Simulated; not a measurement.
Run report: InIF₂, molecular dynamics

The run: molecular dynamics of InIF₂. Method and program: UKS BLYP/def2-SVP.

The geometry comes from this level: PBE0-D4/def2-TZVP. Figures and captions count atoms from 1; the log counts them from 0 in places.

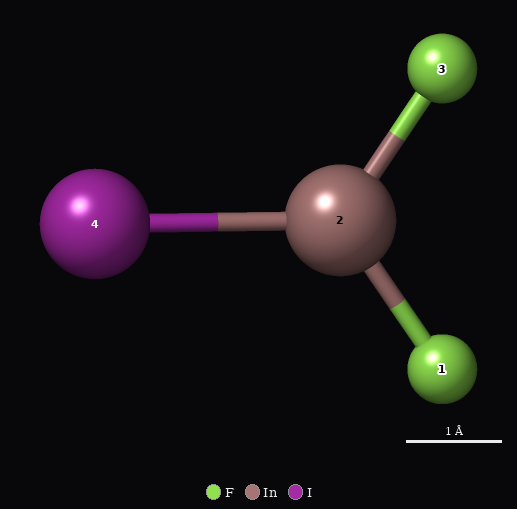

Fig. 1: The input geometry (ball-and-stick view, seen on its broad side; atoms are numbered from 1 in the order of the input). Sticks mark near contacts.

**Input**
```yaml
crystal:
  periodic: [false, false, false]
  atoms:
    - {symbol: F, position_ang: [1.032199, 0.663984, 1.566198]}
    - {symbol: In, position_ang: [0.089365, -0.070197, 0.053154]}
    - {symbol: F, position_ang: [0.625442, -1.884372, -0.319196]}
    - {symbol: I, position_ang: [-1.691505, 1.230285, -1.320455]}
basis:
  gaussian: {orbitals: def2-SVP}
magnetization: {spin_polarized: true, initial_magnetization: 0}
hamiltonian: {xc: {name: BLYP}}
md: {timestep: 0.5 fs, n_steps: 50, ensemble: nvt_langevin, temperature: 500, initial_velocities: maxwell_boltzmann, friction: 0.01, seed: 185}
```

Command:
```bash
dft run in.yaml --threads 4 --pin off --events-out ev --progress --plain --max-ram 10444MiB
```

**What the program printed**
```
Functional definition: BLYP
  name "BLYP"
  cite "Becke, Phys. Rev. A 38, 3098 (1988) doi:10.1103/PhysRevA.38.3098"
  cite "Lee, Yang & Parr, Phys. Rev. B 37, 785 (1988) doi:10.1103/PhysRevB.37.785"
  parameter beta = 0.0042
  parameter a = 0.04918
  parameter b = 0.132
  parameter c = 0.2533
  parameter d = 0.349
  exchange = b88_x(beta = beta)
  correlation = lyp_c(a = a, b = b, c = c, d = d)
928 factors; their error is unknown
mean field evaluation 1: about -18697.3937 eV, gradient 4.2e1 eV
mean field evaluation 2: about -18603.2727 eV, gradient 1.6e2 eV
mean field evaluation 4: about -18702.7703 eV, gradient 1.1e1 eV
mean field evaluation 8: about -18703.5095 eV, gradient 1.8e-1 eV
mean field evaluation 16: about -18703.4862 eV, gradient 3.8e-5 eV
mean field -18703.48619516 eV, -687.3404399938 hartree, gradient 3.8e-5 eV, S^2 0.000000; 0 other end points of the search recorded, 0 dependent functions left out
the calculation of the forces begins
reference -18703.48652253 eV, -687.3404520245 hartree; 32, 32 occupied and 48, 48 virtual orbitals, 928 factors
md step     0: t =     0.00 fs  T =   375.0 K  F+E_penalty+E_count = -18703.48619516 eV  E_kin = 0.193890 eV  (29 SCF iters)
these checks for a lower state are left out or cut short: starts, cluster_reference, orbital_swaps, neighbouring_geometries, increment
928 factors; their error is unknown
mean field -18703.48330185 eV, -687.3403336668 hartree, gradient 6.1e-5 eV, S^2 0.000000; 0 other end points of the search recorded, 0 dependent functions left out
the calculation of the forces begins
reference -18703.48362921 eV, -687.3403456971 hartree; 32, 32 occupied and 48, 48 virtual orbitals, 928 factors
md step     1: t =     0.50 fs  T =   424.6 K  F+E_penalty+E_count = -18703.48330185 eV  E_kin = 0.219553 eV  (21 SCF iters)
[... from here on the SCF iterations and repeated set-up lines of each step are left out, up to the last step ...]
md step     2: t =     1.00 fs  T =   439.6 K  F+E_penalty+E_count = -18703.48080959 eV  E_kin = 0.227308 eV  (21 SCF iters)
md step     3: t =     1.50 fs  T =   425.2 K  F+E_penalty+E_count = -18703.47861961 eV  E_kin = 0.219871 eV  (21 SCF iters)
md step     4: t =     2.00 fs  T =   437.4 K  F+E_penalty+E_count = -18703.47685848 eV  E_kin = 0.226155 eV  (21 SCF iters)
md step     5: t =     2.50 fs  T =   472.9 K  F+E_penalty+E_count = -18703.47544532 eV  E_kin = 0.244512 eV  (21 SCF iters)
md step     6: t =     3.00 fs  T =   500.3 K  F+E_penalty+E_count = -18703.47420239 eV  E_kin = 0.258676 eV  (21 SCF iters)
md step     7: t =     3.50 fs  T =   529.0 K  F+E_penalty+E_count = -18703.47313048 eV  E_kin = 0.273499 eV  (21 SCF iters)
md step     8: t =     4.00 fs  T =   518.3 K  F+E_penalty+E_count = -18703.47249520 eV  E_kin = 0.267993 eV  (21 SCF iters)
md step     9: t =     4.50 fs  T =   462.9 K  F+E_penalty+E_count = -18703.47264129 eV  E_kin = 0.239347 eV  (21 SCF iters)
md step    10: t =     5.00 fs  T =   442.0 K  F+E_penalty+E_count = -18703.47365857 eV  E_kin = 0.228515 eV  (21 SCF iters)
md step    11: t =     5.50 fs  T =   421.3 K  F+E_penalty+E_count = -18703.47545343 eV  E_kin = 0.217853 eV  (21 SCF iters)
md step    12: t =     6.00 fs  T =   425.6 K  F+E_penalty+E_count = -18703.47749079 eV  E_kin = 0.220043 eV  (21 SCF iters)
md step    13: t =     6.50 fs  T =   459.8 K  F+E_penalty+E_count = -18703.47934307 eV  E_kin = 0.237714 eV  (21 SCF iters)
md step    14: t =     7.00 fs  T =   468.5 K  F+E_penalty+E_count = -18703.48118427 eV  E_kin = 0.242212 eV  (21 SCF iters)
md step    15: t =     7.50 fs  T =   533.2 K  F+E_penalty+E_count = -18703.48318035 eV  E_kin = 0.275665 eV  (22 SCF iters)
md step    16: t =     8.00 fs  T =   542.5 K  F+E_penalty+E_count = -18703.48535776 eV  E_kin = 0.280482 eV  (21 SCF iters)
md step    17: t =     8.50 fs  T =   549.4 K  F+E_penalty+E_count = -18703.48760938 eV  E_kin = 0.284058 eV  (21 SCF iters)
md step    18: t =     9.00 fs  T =   575.2 K  F+E_penalty+E_count = -18703.48991360 eV  E_kin = 0.297409 eV  (21 SCF iters)
md step    19: t =     9.50 fs  T =   570.5 K  F+E_penalty+E_count = -18703.49240452 eV  E_kin = 0.294995 eV  (21 SCF iters)
md step    20: t =    10.00 fs  T =   566.3 K  F+E_penalty+E_count = -18703.49503526 eV  E_kin = 0.292810 eV  (21 SCF iters)
md step    21: t =    10.50 fs  T =   548.6 K  F+E_penalty+E_count = -18703.49761798 eV  E_kin = 0.283633 eV  (21 SCF iters)
md step    22: t =    11.00 fs  T =   572.2 K  F+E_penalty+E_count = -18703.50026871 eV  E_kin = 0.295869 eV  (21 SCF iters)
md step    23: t =    11.50 fs  T =   615.5 K  F+E_penalty+E_count = -18703.50283136 eV  E_kin = 0.318219 eV  (24 SCF iters)
md step    24: t =    12.00 fs  T =   598.6 K  F+E_penalty+E_count = -18703.50507903 eV  E_kin = 0.309515 eV  (24 SCF iters)
md step    25: t =    12.50 fs  T =   601.0 K  F+E_penalty+E_count = -18703.50715575 eV  E_kin = 0.310732 eV  (24 SCF iters)
md step    26: t =    13.00 fs  T =   632.6 K  F+E_penalty+E_count = -18703.50888102 eV  E_kin = 0.327072 eV  (28 SCF iters)
md step    27: t =    13.50 fs  T =   628.8 K  F+E_penalty+E_count = -18703.51008518 eV  E_kin = 0.325110 eV  (21 SCF iters)
md step    28: t =    14.00 fs  T =   603.1 K  F+E_penalty+E_count = -18703.51101469 eV  E_kin = 0.311803 eV  (21 SCF iters)
md step    29: t =    14.50 fs  T =   575.7 K  F+E_penalty+E_count = -18703.51219300 eV  E_kin = 0.297661 eV  (21 SCF iters)
md step    30: t =    15.00 fs  T =   548.2 K  F+E_penalty+E_count = -18703.51361834 eV  E_kin = 0.283440 eV  (21 SCF iters)
md step    31: t =    15.50 fs  T =   529.2 K  F+E_penalty+E_count = -18703.51489559 eV  E_kin = 0.273637 eV  (21 SCF iters)
md step    32: t =    16.00 fs  T =   523.9 K  F+E_penalty+E_count = -18703.51576913 eV  E_kin = 0.270856 eV  (21 SCF iters)
md step    33: t =    16.50 fs  T =   486.4 K  F+E_penalty+E_count = -18703.51628945 eV  E_kin = 0.251494 eV  (21 SCF iters)
md step    34: t =    17.00 fs  T =   502.0 K  F+E_penalty+E_count = -18703.51699044 eV  E_kin = 0.259568 eV  (21 SCF iters)
md step    35: t =    17.50 fs  T =   503.8 K  F+E_penalty+E_count = -18703.51776528 eV  E_kin = 0.260491 eV  (21 SCF iters)
md step    36: t =    18.00 fs  T =   544.5 K  F+E_penalty+E_count = -18703.51845518 eV  E_kin = 0.281528 eV  (21 SCF iters)
md step    37: t =    18.50 fs  T =   502.5 K  F+E_penalty+E_count = -18703.51922367 eV  E_kin = 0.259822 eV  (22 SCF iters)
md step    38: t =    19.00 fs  T =   509.1 K  F+E_penalty+E_count = -18703.52008518 eV  E_kin = 0.263204 eV  (21 SCF iters)
md step    39: t =    19.50 fs  T =   538.7 K  F+E_penalty+E_count = -18703.52113181 eV  E_kin = 0.278521 eV  (22 SCF iters)
md step    40: t =    20.00 fs  T =   510.8 K  F+E_penalty+E_count = -18703.52234443 eV  E_kin = 0.264118 eV  (21 SCF iters)
md step    41: t =    20.50 fs  T =   504.5 K  F+E_penalty+E_count = -18703.52360915 eV  E_kin = 0.260859 eV  (21 SCF iters)
md step    42: t =    21.00 fs  T =   475.3 K  F+E_penalty+E_count = -18703.52488152 eV  E_kin = 0.245732 eV  (21 SCF iters)
md step    43: t =    21.50 fs  T =   523.0 K  F+E_penalty+E_count = -18703.52605050 eV  E_kin = 0.270414 eV  (21 SCF iters)
md step    44: t =    22.00 fs  T =   542.7 K  F+E_penalty+E_count = -18703.52694201 eV  E_kin = 0.280619 eV  (21 SCF iters)
md step    45: t =    22.50 fs  T =   547.9 K  F+E_penalty+E_count = -18703.52775405 eV  E_kin = 0.283294 eV  (21 SCF iters)
md step    46: t =    23.00 fs  T =   518.8 K  F+E_penalty+E_count = -18703.52851049 eV  E_kin = 0.268233 eV  (21 SCF iters)
md step    47: t =    23.50 fs  T =   532.1 K  F+E_penalty+E_count = -18703.52917912 eV  E_kin = 0.275123 eV  (22 SCF iters)
md step    48: t =    24.00 fs  T =   525.1 K  F+E_penalty+E_count = -18703.52985830 eV  E_kin = 0.271497 eV  (21 SCF iters)
md step    49: t =    24.50 fs  T =   507.9 K  F+E_penalty+E_count = -18703.53039687 eV  E_kin = 0.262590 eV  (21 SCF iters)
these checks for a lower state are left out or cut short: starts, cluster_reference, orbital_swaps, neighbouring_geometries, increment
928 factors; their error is unknown
mean field -18703.53064879 eV, -687.3420736347 hartree, gradient 8.9e-5 eV, S^2 0.000000; 0 other end points of the search recorded, 0 dependent functions left out
the calculation of the forces begins
reference -18703.53097721 eV, -687.3420857038 hartree; 32, 32 occupied and 48, 48 virtual orbitals, 928 factors
928 factors; their error is unknown
mean field evaluation 256: about -18703.5306 eV, gradient 7.2e-3 eV
mean field -18703.53064879 eV, -687.3420736347 hartree, gradient 8.9e-5 eV, S^2 0.000000; 1 other end points of the search recorded, 0 dependent functions left out
the calculation of the forces begins
reference -18703.53097721 eV, -687.3420857038 hartree; 32, 32 occupied and 48, 48 virtual orbitals, 928 factors
md step    50: t =    25.00 fs  T =   490.9 K  F+E_penalty+E_count = -18703.53064879 eV  E_kin = 0.253831 eV  (29 SCF iters)
```

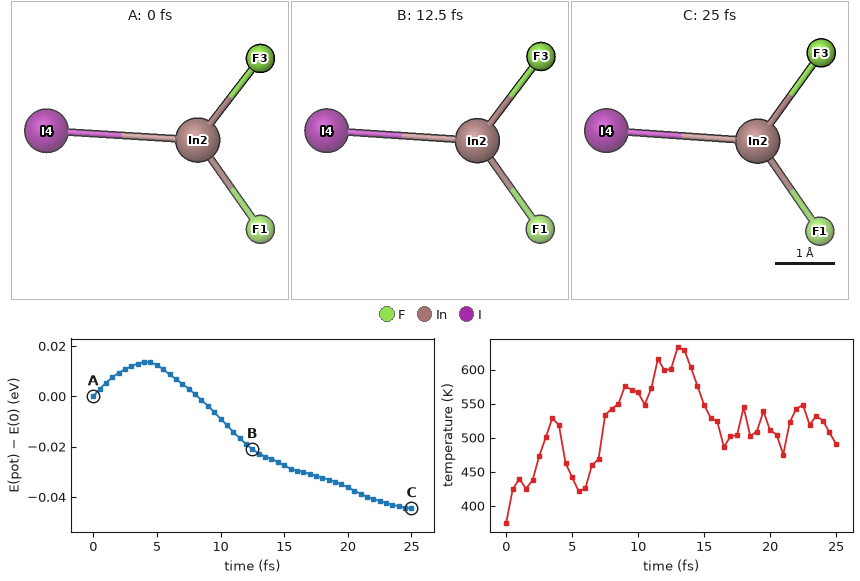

Fig. 2: Frames of the molecular dynamics (ball-and-stick, seen at a tilt) above the curves, on which the letters mark them. The trajectory kept here has 51 frames over 25 fs. The temperature starts at 375 K, ranges from 375 to 633 K and averages 535 K over the second half. The potential energy ends 0.044 eV below its first value. After an unweighted best fit of the last frame on the first, the root-mean-square displacement is 0.06 Å.

```
Total energy: -18703.53097721 eV, -687.3420857038 hartree
Atom 0 at     1.156367     0.815399     1.439299 Å, force     0.170567     0.075269     0.128899 eV/Å
Atom 1 at     0.122181    -0.031528    -0.000595 Å, force     0.406552    -0.948091     0.268448 eV/Å
Atom 2 at     0.472629    -1.986516    -0.237827 Å, force    -0.028173     0.480428     0.039209 eV/Å
Atom 3 at    -1.754605     1.225010    -1.301430 Å, force    -0.548945     0.392394    -0.436556 eV/Å
Dipole moment:    -0.292348     0.271442    -0.287989 e Å
```

**Trajectory as extended XYZ (Å, eV, eV/Å), 21 of the 51 frames kept, from step=0 to step=50**
```
4
Properties=species:S:1:pos:R:3:forces:R:3 step=0 time_fs=0.0 energy=-18703.48620 temperature=375.0
F     1.0322    0.6640    1.5662    0.5409   0.4478   0.8827
In    0.0894   -0.0702    0.0532   -0.2294   0.1676  -0.1770
F     0.6254   -1.8844   -0.3192    0.2999  -1.0619  -0.2342
I    -1.6915    1.2303   -1.3205   -0.6113   0.4464  -0.4715
4
Properties=species:S:1:pos:R:3:forces:R:3 step=2 time_fs=1.0 energy=-18703.48081 temperature=439.6
F     1.0358    0.6677    1.5595    0.5719   0.4712   0.9224
In    0.0908   -0.0691    0.0516   -0.2672   0.1936  -0.2034
F     0.6191   -1.8848   -0.3134    0.3129  -1.1157  -0.2420
I    -1.6930    1.2290   -1.3192   -0.6176   0.4509  -0.4770
4
Properties=species:S:1:pos:R:3:forces:R:3 step=5 time_fs=2.5 energy=-18703.47545 temperature=472.9
F     1.0426    0.6720    1.5506    0.6003   0.4919   0.9515
In    0.0932   -0.0674    0.0489   -0.2981   0.2211  -0.2194
F     0.6092   -1.8868   -0.3041    0.3232  -1.1699  -0.2479
I    -1.6954    1.2275   -1.3169   -0.6253   0.4569  -0.4841
4
Properties=species:S:1:pos:R:3:forces:R:3 step=8 time_fs=4.0 energy=-18703.47250 temperature=518.3
F     1.0503    0.6755    1.5417    0.6267   0.5114   0.9760
In    0.0955   -0.0653    0.0460   -0.3121   0.1995  -0.2410
F     0.5999   -1.8908   -0.2925    0.3177  -1.1730  -0.2437
I    -1.6981    1.2263   -1.3144   -0.6323   0.4622  -0.4913
4
Properties=species:S:1:pos:R:3:forces:R:3 step=10 time_fs=5.0 energy=-18703.47366 temperature=442.0
F     1.0554    0.6777    1.5364    0.6352   0.5169   0.9782
In    0.0967   -0.0635    0.0439   -0.2953   0.1361  -0.2495
F     0.5948   -1.8948   -0.2853    0.2990  -1.1196  -0.2311
I    -1.7000    1.2257   -1.3131   -0.6389   0.4666  -0.4975
4
Properties=species:S:1:pos:R:3:forces:R:3 step=12 time_fs=6.0 energy=-18703.47749 temperature=425.6
F     1.0605    0.6814    1.5323    0.6244   0.5070   0.9509
In    0.0979   -0.0616    0.0417   -0.2565   0.0695  -0.2328
F     0.5896   -1.8991   -0.2796    0.2765  -1.0468  -0.2154
I    -1.7018    1.2252   -1.3120   -0.6443   0.4703  -0.5027
4
Properties=species:S:1:pos:R:3:forces:R:3 step=15 time_fs=7.5 energy=-18703.48318 temperature=533.2
F     1.0684    0.6889    1.5248    0.6108   0.4931   0.9133
In    0.1000   -0.0588    0.0385   -0.2079  -0.0249  -0.2143
F     0.5816   -1.9052   -0.2731    0.2452  -0.9404  -0.1927
I    -1.7051    1.2244   -1.3106   -0.6481   0.4721  -0.5063
4
Properties=species:S:1:pos:R:3:forces:R:3 step=18 time_fs=9.0 energy=-18703.48991 temperature=575.2
F     1.0765    0.6989    1.5176    0.5770   0.4626   0.8448
In    0.1017   -0.0560    0.0352   -0.1470  -0.0872  -0.1644
F     0.5717   -1.9106   -0.2688    0.2203  -0.8485  -0.1723
I    -1.7095    1.2231   -1.3093   -0.6503   0.4731  -0.5081
4
Properties=species:S:1:pos:R:3:forces:R:3 step=20 time_fs=10.0 energy=-18703.49503 temperature=566.3
F     1.0814    0.7063    1.5126    0.5575   0.4438   0.8043
In    0.1028   -0.0538    0.0331   -0.1059  -0.1554  -0.1420
F     0.5651   -1.9150   -0.2666    0.1979  -0.7602  -0.1547
I    -1.7125    1.2227   -1.3086   -0.6495   0.4718  -0.5076
4
Properties=species:S:1:pos:R:3:forces:R:3 step=22 time_fs=11.0 energy=-18703.50027 temperature=572.2
F     1.0853    0.7136    1.5081    0.5385   0.4252   0.7653
In    0.1038   -0.0518    0.0310   -0.0653  -0.2353  -0.1237
F     0.5584   -1.9201   -0.2644    0.1734  -0.6589  -0.1357
I    -1.7157    1.2223   -1.3081   -0.6465   0.4690  -0.5059
4
Properties=species:S:1:pos:R:3:forces:R:3 step=25 time_fs=12.5 energy=-18703.50716 temperature=601.0
F     1.0906    0.7238    1.5009    0.5187   0.4040   0.7203
In    0.1055   -0.0490    0.0276   -0.0111  -0.3843  -0.1128
F     0.5486   -1.9292   -0.2606    0.1326  -0.4827  -0.1052
I    -1.7210    1.2214   -1.3072   -0.6402   0.4631  -0.5024
4
Properties=species:S:1:pos:R:3:forces:R:3 step=28 time_fs=14.0 energy=-18703.51102 temperature=603.1
F     1.0956    0.7350    1.4916    0.5204   0.3987   0.7072
In    0.1073   -0.0462    0.0245    0.0083  -0.5138  -0.1307
F     0.5379   -1.9369   -0.2578    0.1023  -0.3398  -0.0802
I    -1.7261    1.2207   -1.3064   -0.6311   0.4549  -0.4964
4
Properties=species:S:1:pos:R:3:forces:R:3 step=30 time_fs=15.0 energy=-18703.51362 temperature=548.2
F     1.0989    0.7423    1.4863    0.5144   0.3898   0.6889
In    0.1089   -0.0443    0.0223    0.0243  -0.5899  -0.1329
F     0.5316   -1.9418   -0.2563    0.0843  -0.2483  -0.0650
I    -1.7295    1.2204   -1.3059   -0.6231   0.4484  -0.4910
4
Properties=species:S:1:pos:R:3:forces:R:3 step=32 time_fs=16.0 energy=-18703.51577 temperature=523.9
F     1.1029    0.7488    1.4810    0.5092   0.3812   0.6717
In    0.1106   -0.0427    0.0203    0.0411  -0.6751  -0.1369
F     0.5251   -1.9473   -0.2551    0.0651  -0.1483  -0.0490
I    -1.7324    1.2203   -1.3052   -0.6154   0.4422  -0.4858
4
Properties=species:S:1:pos:R:3:forces:R:3 step=35 time_fs=17.5 energy=-18703.51777 temperature=503.8
F     1.1093    0.7583    1.4729    0.4979   0.3656   0.6416
In    0.1124   -0.0400    0.0175    0.0697  -0.7880  -0.1324
F     0.5143   -1.9547   -0.2532    0.0411  -0.0144  -0.0279
I    -1.7362    1.2208   -1.3041   -0.6088   0.4368  -0.4813
4
Properties=species:S:1:pos:R:3:forces:R:3 step=38 time_fs=19.0 energy=-18703.52009 temperature=509.1
F     1.1178    0.7677    1.4655    0.4626   0.3320   0.5775
In    0.1139   -0.0372    0.0144    0.1229  -0.8812  -0.0907
F     0.5043   -1.9620   -0.2497    0.0187   0.1163  -0.0089
I    -1.7402    1.2211   -1.3031   -0.6042   0.4329  -0.4779
4
Properties=species:S:1:pos:R:3:forces:R:3 step=40 time_fs=20.0 energy=-18703.52234 temperature=510.8
F     1.1241    0.7749    1.4607    0.4258   0.2992   0.5169
In    0.1151   -0.0358    0.0123    0.1646  -0.9212  -0.0469
F     0.4982   -1.9666   -0.2474    0.0063   0.1948   0.0022
I    -1.7428    1.2215   -1.3027   -0.5967   0.4272  -0.4723
4
Properties=species:S:1:pos:R:3:forces:R:3 step=42 time_fs=21.0 energy=-18703.52488 temperature=475.3
F     1.1308    0.7819    1.4563    0.3803   0.2599   0.4451
In    0.1161   -0.0348    0.0101    0.2100  -0.9372   0.0098
F     0.4925   -1.9708   -0.2448   -0.0026   0.2567   0.0105
I    -1.7454    1.2220   -1.3025   -0.5877   0.4207  -0.4654
4
Properties=species:S:1:pos:R:3:forces:R:3 step=45 time_fs=22.5 energy=-18703.52775 temperature=547.9
F     1.1406    0.7944    1.4494    0.3026   0.1922   0.3258
In    0.1181   -0.0335    0.0061    0.2892  -0.9530   0.1091
F     0.4850   -1.9772   -0.2412   -0.0149   0.3485   0.0224
I    -1.7488    1.2228   -1.3020   -0.5770   0.4124  -0.4573
4
Properties=species:S:1:pos:R:3:forces:R:3 step=48 time_fs=24.0 energy=-18703.52986 temperature=525.1
F     1.1502    0.8069    1.4426    0.2281   0.1262   0.2136
In    0.1204   -0.0323    0.0020    0.3559  -0.9510   0.2001
F     0.4773   -1.9826   -0.2389   -0.0225   0.4236   0.0321
I    -1.7523    1.2240   -1.3017   -0.5615   0.4012  -0.4457
4
Properties=species:S:1:pos:R:3:forces:R:3 step=50 time_fs=25.0 energy=-18703.53065 temperature=490.9
F     1.1564    0.8154    1.4393    0.1706   0.0753   0.1289
In    0.1222   -0.0315   -0.0006    0.4066  -0.9481   0.2684
F     0.4726   -1.9865   -0.2378   -0.0282   0.4804   0.0392
I    -1.7546    1.2250   -1.3014   -0.5489   0.3924  -0.4366
```

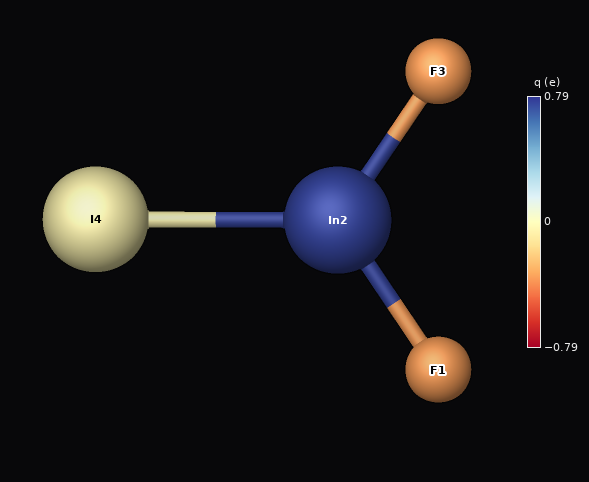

Fig. 3: Mulliken charges, as the colour of each atom (ball-and-stick view, seen on its broad side; atoms are numbered from 1 in the order of the input). By element: F −0.35, In +0.75 and I −0.05 e.

**Summary**

| quantity | value |
| --- | --- |
| outcome | finished |
| mean temperature over the second half | 535 K |
| trajectory | 50 steps, 25 fs |
| ensemble | nvt_langevin |
| temperature in the input | 500 K |
| time step | 0.5 fs |
| potential energy (last step) | −18703.5310 eV |
| SCF solution under orbital rotations (last step) | stable |
| largest force (length of the vector) (last step) | 1.066 eV/Å |
| dipole moment (last step) | 2.36 D |
| hardware | 4 threads of Intel Xeon, 31 GiB of memory available, shared host |
| wall time | 31 s (CPU time 1.8 min) |
| peak memory | 0.18 GiB |

So short a trajectory is not equilibrated. The logged temperature at the start can lie below the typed one, since it is counted over all degrees of freedom.
